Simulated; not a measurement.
**EuNi2As2: Hubbard U from linear response**

Aim: a Hubbard U for Eu and Ni in EuNi2As2 from linear response.

Method: functionals named at each step; plane waves, collinear spin, no spin–orbit coupling.

### 1. The structure

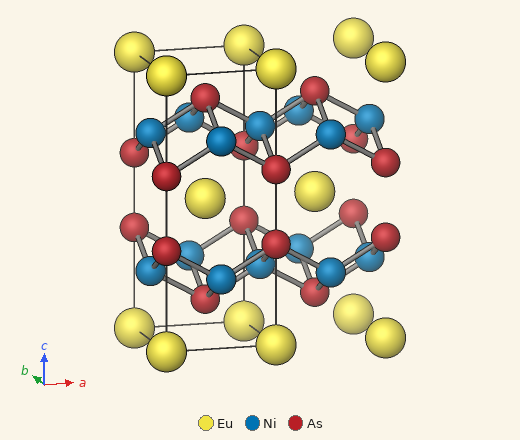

The starting structure, seen slightly off an axis (europium yellow, nickel blue, arsenic red). 2×1×1 cells are drawn. This picture shows the conventional cell, with its axes. Some periodic images of atoms are drawn too.

The cell comes from a database of computed structures, and need not be the one that the compound takes in experiment.

### 2. The reference order

The response depends on the magnetic state, so a state is chosen first, with a typed U.

One start converged, under PBE with U = 6.12 eV on Eu f.

File input.yaml:

```yaml
crystal:
  lattice:
    - [-2.04371919, 2.04371919, 5.063389507]
    - [2.04371919, -2.04371919, 5.063389507]
    - [2.04371919, 2.04371919, -5.063389507]
  atoms:
    - { symbol: Eu, position: [0.0, 0.0, 0.0], spin: 7.0 }
    - { symbol: Ni, position: [0.75, 0.25, 0.5], spin: 1.0 }
    - { symbol: Ni, position: [0.25, 0.75, 0.5], spin: 1.0 }
    - { symbol: As, position: [0.63540339, 0.63540339, 0.0] }
    - { symbol: As, position: [0.36459661, 0.36459661, 0.0] }
magnetization:
  spin_polarized: true
kpoints:
  mp_grid: { grid: [13, 13, 13] }
hamiltonian:
  xc: pbe
  hubbard: { sites: [{ species: Eu, l: f, u_eff: 6.12 }] }
scf:
  occupations: { method: fermi_dirac, width: 0.1 }
output:
  eigenvalues: true
```

Run with:

```
> dft run input.yaml --threads 2 --pin off --max-ram 5120MiB --backend cpu --events-out ev --progress --plain --runs-dir out
```

Numbers of over 12 decimals in the logs are rounded to 6 here.

What it wrote:

```text
basis.fft_grid_basis auto: the FFT boxes are laid along the combinations [[1, 0, 1], [0, 1, 1], [0, 0, 1]] of the cell's own vectors, 4.087, 4.087 and 5.830 Å long. The dense box has 30×30×40 points. Along the cell's own vectors, as sized, it would have 40×40×40, 1.78 times as many. Of the 16 symmetry operations that the crystal satisfies within crystal.symmetry.tolerance (time reversal apart; of a slab, those that k [...]
Eu: projections on atomic orbitals take those of the free atom [Kr 4d10] 4f7 5s2 5p6 5d0 6s2, of charge +0.00 (hamiltonian.pseudopotentials.projection_atoms); the dataset's partial waves leave at most 1.0e-3 of an orbital's norm unspanned inside its sphere
Ni: projections on atomic orbitals take those of the free atom [Ne] 3s2 3p6 3d8 4s2, of charge +0.00 (hamiltonian.pseudopotentials.projection_atoms); the dataset's partial waves leave at most 1.6e-6 of an orbital's norm unspanned inside its sphere
As: projections on atomic orbitals take those of the free atom [Ar] 3d10 4s2 4p3, of charge +0.00 (hamiltonian.pseudopotentials.projection_atoms); the dataset's partial waves leave at most 1.7e-6 of an orbital's norm unspanned inside its sphere
Engine: dft, aarch64-unknown-linux-gnu
Pseudopotentials: kind: paw
Pseudopotential: Eu, paw, valence charge 17, recommended cutoff 420 eV (normal), Eu.paw
Pseudopotential: Ni, paw, valence charge 18, recommended cutoff 420 eV (normal), Ni.paw
Pseudopotential: As, paw, valence charge 15, recommended cutoff 420 eV (normal), As.paw
Functional definition: PBE
  parameter kappa = 0.804
  parameter beta = 0.066725
[...]
Magnetization: 7.0435 μB (45.0217 up, 37.9783 down)
Absolute magnetization: 7.1636 μB (∫|ρ↑−ρ↓|, with the PAW one-centre terms)
Spin contamination: 0.1296 ħ² per cell (⟨S²⟩ above its minimum at these occupations)
Per-site moments (μB) at R_I (Å): [(6.891487, 1.319598), (-0.004424, 0.969466), (-0.004424, 0.969466), (-0.015756, 0.969466), (-0.015756, 0.969466)]
Free energy (F): -30161.430785 eV
Harris-Foulkes:  -30161.430785 eV  (|F-HF|=3.25e-8)
Internal energy: -30161.339136 eV  (E = F + TS)
E sigma→0 (E₀):  -30161.384960 eV
Entropy (-TS):   -0.091649 eV (-18.330 meV/atom)
Fermi energy:    15.030038 eV
--- Per-component energies (eV) ---
  E_band       = -962.396703
  E_kinetic    = 1133.506622
  E_local      = -13355.612504  (includes V_loc(G=0)·N_el)
  E_nonlocal   = 418.249214
  E_hartree    = 6139.492901
  E_xc         = -508.236422
  E_vxc        = -584.372879  (∫ρ·V_xc dr)
  E_hubbard    = 0.223045  (on-site DFT+U / exact-exchange correction)
  E_vhub       = -20.847048  (the Hubbard potential's part of the band-sum identity)
  E_paw        = -13331.367735  (= ΣΔE_a)
  E_vpaw       = -832.286326  (= ΣTr[D̂ρ^β])
  E_aug_tail   = 0.000960  (compensation charges beyond the density's cutoff)
  E_ewald      = -10657.595217
  E_smearing   = -0.091649  (= −TS)
  E_closure    = -0.000000  (closes the sum)
  Σ components = -30161.430785   (vs F -30161.430785, Δ=0.00e0)
--- Band table (eV; the first three rows and the last of 392) ---
  k-point 0 ↑: bands = [... 38 lower, 13.4182, 13.6162, 13.6565, 13.6565, 13.7136, 14.1762, 15.0029, 16.2183, ... 10 higher]
  k-point 1 ↑: bands = [... 38 lower, 13.5017, 13.5310, 13.5870, 13.6245, 13.7047, 14.2582, 14.8191, 15.7356, ... 10 higher]
  k-point 2 ↑: bands = [... 38 lower, 13.3974, 13.5255, 13.5398, 13.6097, 13.6296, 14.3493, 14.5523, 15.1387, ... 10 higher]
  k-point 195 ↓: bands = [... 38 lower, 16.0797, 16.9800, 17.0882, 17.4539, 19.2787, 19.4318, 19.8752, 20.2950, ... 10 higher]
Occupation matrices written to <dir>
[key lines of the parts left out:]
SCF converged after 20 iterations (10 of them in the search for the orbital order of the open f shells)
```

The job ended after 3.5 min (2 threads of Arm Neoverse V1, shared host; peak memory 1.7 GiB; 6.8 min of CPU time).

The column dr2 measures how far the density is from self-consistency, as an energy; F and HF (Harris–Foulkes) agree once it is small.

Spin moment in the sphere by atom:

```csv
atom,spin moment in the sphere (μB)
Eu1,6.89
Ni2,0.00
Ni3,0.00
As4,-0.02
As5,-0.02
```

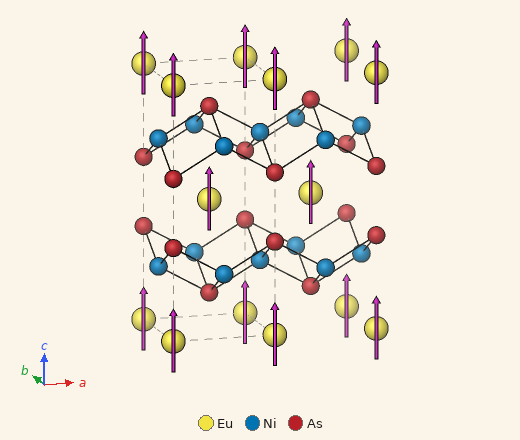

Spin moment in the sphere as arrows, the longest 6.89 μB. Up and down stand for the sign. Arrows give size and sign along the axis of quantisation, drawn up and down the page. 2×1×1 conventional cells are drawn. Some periodic images of atoms are drawn too.

### 3. PBE

A run without U, to see what the plain functional makes of this start.

File input.yaml:

```yaml
crystal:
  lattice:
    - [-2.04371919, 2.04371919, 5.063389507]
    - [2.04371919, -2.04371919, 5.063389507]
    - [2.04371919, 2.04371919, -5.063389507]
  atoms:
    - { symbol: Eu, position: [0.0, 0.0, 0.0], spin: 7.6 }
    - { symbol: Ni, position: [0.75, 0.25, 0.5] }
    - { symbol: Ni, position: [0.25, 0.75, 0.5] }
    - { symbol: As, position: [0.63540339, 0.63540339, 0.0] }
    - { symbol: As, position: [0.36459661, 0.36459661, 0.0] }
magnetization:
  spin_polarized: true
kpoints:
  mp_grid: { grid: [14, 14, 14] }
hamiltonian:
  xc: pbe
scf:
  occupations: { method: fermi_dirac, width: 0.1 }
output:
  eigenvalues: true
```

What it wrote:

```text
Warning: where an SCF of this run starts from atoms to list the orders of its open shells, Eu (site 0, from 0) starts with 6.32 μB on its 4f shell and 0.68 μB on its 5d shell, in the place of the 7.60 μB that the deck gives it: its open shells can hold no more by Hund's first rule. To start from spheres of the given moment, type scf.initial_density.shell_occupations: []
[...]
Crystal: 5 atoms, lattice volume = 84.595 Å³
Basis set: ecut = 420 eV, 1677 PW (Γ), FFT grids on a1+a3, a2+a3, a3
Bands: 55, of which v1, the nominal top of the filled ones, is band 42 counted from 1 (41 counted from 0)
Symmetry: 16 space group operations
[...]
k-points: 244 of 2744
[...]
Starting moments: Σ|m| = 7.6 μB on 1 of 5 sites
[...]
SCF iter  16: F=-30161.947165 eV  HF=-30161.947165 eV  |F-HF|=1.35e-8  |Δ(HF+E_count)|=   5.93e-9  Δρ=2.33e-6 (↑2.33e-6 ↓1.72e-6)  dr2=1.43e-8  dr2_m=5.13e-10  M=6.771 μB ∫|m|=6.904 μB  ethr=1.01e-10  ⟨swp⟩=8.0  Hψ=87792  notcnv=0
SCF 1 converged in 16 iterations: F = -30161.947165 eV  dr2 = 1.43e-8
[...]
SCF converged after 16 iterations
Magnetization: 6.7713 μB (44.8857 up, 38.1143 down)
Absolute magnetization: 6.9062 μB (∫|ρ↑−ρ↓|, with the PAW one-centre terms)
[...]
Per-site moments (μB) at R_I (Å): [(6.654908, 1.319598), (-0.00929473, 0.969466), (-0.00929473, 0.969466), (-0.014689, 0.969466), (-0.014689, 0.969466)]
Free energy (F): -30161.947165 eV
[...]
Internal energy: -30161.798797 eV  (E = F + TS)
E sigma→0 (E₀):  -30161.872981 eV
Entropy (-TS):   -0.148369 eV (-29.674 meV/atom)
Fermi energy:    15.181281 eV
[...]
--- Band table (eV; the first three rows and the last of 488) ---
  k-point 0 ↑: bands = [... 38 lower, 14.5810, 14.7243, 14.7659, 14.7687, 14.7959, 14.7959, 14.8564, 16.3451, ... 9 higher]
  k-point 1 ↑: bands = [... 38 lower, 14.5873, 14.7301, 14.7398, 14.7689, 14.7745, 14.7928, 14.8442, 15.9032, ... 9 higher]
  k-point 2 ↑: bands = [... 38 lower, 14.6091, 14.6905, 14.7416, 14.7760, 14.7861, 14.7862, 14.8217, 15.3658, ... 9 higher]
  k-point 243 ↓: bands = [... 38 lower, 15.8836, 17.1693, 17.1693, 17.2738, 18.6659, 18.9348, 18.9348, 19.2879, ... 9 higher]
```

It took 2.5 min on 2 threads; peak memory 1.5 GiB.

Read from the output:

```yaml
magnetization: 6.771 μB
final_state: ferromagnetic
largest_moment: 6.655 μB
```

### 4. PBE, one cell

The cheapest recipe shifts the site in the one cell.

input.yaml: that of step 3 with these lines changed.

```diff
@@ -14,5 +14,9 @@
 kpoints:
-  mp_grid: { grid: [14, 14, 14] }
+  mp_grid: { grid: [10, 10, 10] }
 hamiltonian:
   xc: pbe
+  hubbard:
+    sites:
+      - { species: Eu, l: f, u_eff: linear-response }
+      - { species: Ni, l: d, u_eff: linear-response }
 scf:
```

What it wrote:

```text
[...]
davidson cushion auto → off  (block headroom 9 ≥ Hubbard manifold empty extent 6; pin scf.eigensolver.cushion to override)
LR-U cycle 1: input U_eff = [0.000, 0.000, 0.000] eV
Crystal: 5 atoms, lattice volume = 84.595 Å³
Basis set: ecut = 420 eV, 1677 PW (Γ), FFT grids on a1+a3, a2+a3, a3
Bands: 55, of which v1, the nominal top of the filled ones, is band 42 counted from 1 (41 counted from 0)
Symmetry: 16 space group operations
[...]
k-points: 102 of 1000
[...]
Starting moments: Σ|m| = 7.6 μB on 1 of 5 sites
[...]
SCF iter   9: F=—  HF=-30161.916689 eV  |F-HF|=—  |Δ(HF+E_count)|=   5.55e-2  Δρ=2.29e-3 (↑2.00e-3 ↓2.29e-3)  dr2=7.56e-3  dr2_m=1.52e-3  M=6.790 μB ∫|m|=6.917 μB  β_m=0.30  ethr=1.13e-5  ⟨swp⟩=3.3  Hψ=44387  notcnv=0  defer=4
[...]
eigensolver tolerance schedule: the retry pair's looser diagonalisation over-reported the residual by 0.24 of it (diagonalisation noise at 0.25 of the residual, at the tolerance the schedule requests for it); recorded, not acted on — ethr = c·dr2/N_el stays at c = 1.0e-1
spin-set hold released at iteration 9 (site moments contracting): the magnetisation degrees of freedom join the quasi-Newton model from the next iteration; the mixer history was flushed
SCF iter  10: F=—  HF=-30161.931959 eV  |F-HF|=—  |Δ(HF+E_count)|=   1.53e-2  Δρ=2.83e-3 (↑2.83e-3 ↓1.87e-3)  dr2=4.23e-3  dr2_m=3.27e-3  M=6.761 μB ∫|m|=6.890 μB  β_m=0.41  ethr=9.11e-6  ⟨swp⟩=3.0  Hψ=21381  notcnv=0
[...]
SCF iter  26: F=-30161.947515 eV  HF=-30161.947515 eV  |F-HF|=0.00e0  |Δ(HF+E_count)|=  1.09e-11  Δρ=4.27e-8 (↑4.27e-8 ↓3.66e-8)  dr2=3.12e-12  dr2_m=1.27e-13  M=6.773 μB ∫|m|=6.903 μB  ethr=1.99e-12 (applied; sched 1.00e-12)  ⟨swp⟩=2.0  Hψ=19901  notcnv=0
SCF 1 converged in 26 iterations: F = -30161.947515 eV  dr2 = 3.12e-12
[...]
SCF 2 converged in 13 iterations: F = -30161.863376 eV  dr2 = 4.99e-13
Symmetry: 8 space group operations
k-points: 102 of 1000 (time reversal used)
[...]
SCF 3 converged in 15 iterations: F = -30161.836079 eV  dr2 = 4.84e-12
LR-U cycle 1: largest |computed − input| of the U and V asked for = 8.8685 eV
LR-U result after 1 cycle(s), on one cell, whose images are shifted too, at d_alpha = 0.0125 eV:
  orbit [0]: n₀ = 6.7320, χ₀ = -0.9199 eV⁻¹, χ = -0.1411 eV⁻¹, U = 5.935 eV (written back: yes)
  orbit [1, 2]: n₀ = 8.9154, χ₀ = -0.5171 eV⁻¹, χ = -0.0920 eV⁻¹, U = 8.868 eV (written back: yes)
Signs of the perturbation — each orbit's converged response is one sign's alone; on orbit [0], the minus sign is not solved: the plus sign's trace and free energy read its response alike; on orbit [1, 2], the minus sign is not solved: the plus sign's trace and free energy read its response alike
[...]
SCF 4 converged in 17 iterations: F = -30153.885269 eV  dr2 = 7.34e-8
[...]
SCF converged after 17 iterations
Magnetization: 7.0009 μB (45.0004 up, 37.9996 down)
Absolute magnetization: 7.1302 μB (∫|ρ↑−ρ↓|, with the PAW one-centre terms)
[...]
Per-site moments (μB) at R_I (Å): [(6.873769, 1.319598), (-0.00863216, 0.969466), (-0.00863216, 0.969466), (-0.015029, 0.969466), (-0.015029, 0.969466)]
Free energy (F): -30153.885269 eV
[...]
Internal energy: -30153.826119 eV  (E = F + TS)
E sigma→0 (E₀):  -30153.855694 eV
Entropy (-TS):   -0.059149 eV (-11.830 meV/atom)
Fermi energy:    14.399767 eV
[...]
--- Band table (eV; the first three rows and the last of 204) ---
  k-point 0 ↑: bands = [... 38 lower, 12.7594, 12.9212, 12.9354, 12.9354, 12.9357, 12.9445, 14.8111, 15.7173, ... 9 higher]
  k-point 1 ↑: bands = [... 38 lower, 12.8454, 12.9271, 12.9376, 12.9451, 13.0029, 13.0228, 14.3493, 14.9308, ... 9 higher]
  k-point 2 ↑: bands = [... 38 lower, 12.8672, 12.9042, 12.9506, 12.9943, 13.0522, 13.0945, 13.8300, 14.1155, ... 9 higher]
  k-point 101 ↓: bands = [... 38 lower, 15.6413, 16.6979, 16.6979, 17.1786, 19.3758, 19.5781, 20.3375, 20.3375, ... 9 higher]
Occupation matrices written to <dir>
```

It took 5.2 min on 2 threads; peak memory 1.5 GiB.

The response of each shell:

```csv
site,electrons,χ₀ (1/eV),χ (1/eV),U (eV)
Eu1,6.732,-0.9199,-0.1411,5.93
Ni2 and 1 alike,8.915,-0.5171,-0.09197,8.87
```

For Eu1 the on-site elements alone give 1/χ₀ − 1/χ = 6.00 eV, the inverses of the full matrices 5.64 eV, and the program reports 5.93 eV, after an interpolation towards a dense mesh that it makes on unshifted meshes and on single cells of several shells. The state, moments and gap printed next belong to the closing SCF at this U.

Numbers from this step:

```yaml
magnetization: 7.001 μB
final_state: ferromagnetic
largest_moment: 6.874 μB
```

U on Eu is 5.93 eV. All images of the site are shifted together here, so the value is not converged.

[end of part 1 of 2]

[Logs and program files are shortened in this print: banners, set-up blocks, solver, clock and traceback lines can be left out without a mark of their own.]

[Logs are printed without paths, hosts, clocks, repeated set-up lines and the standing remarks that a program may print on its own settings, such as how far it seeks lower states.]

[Hosts, paths, dates, database ids (printed as entryN), source tags and the programs' standing remarks are cut or masked in the printed files.]

[Where a cell is said to come from a database of computed structures, the database is the Materials Project.]
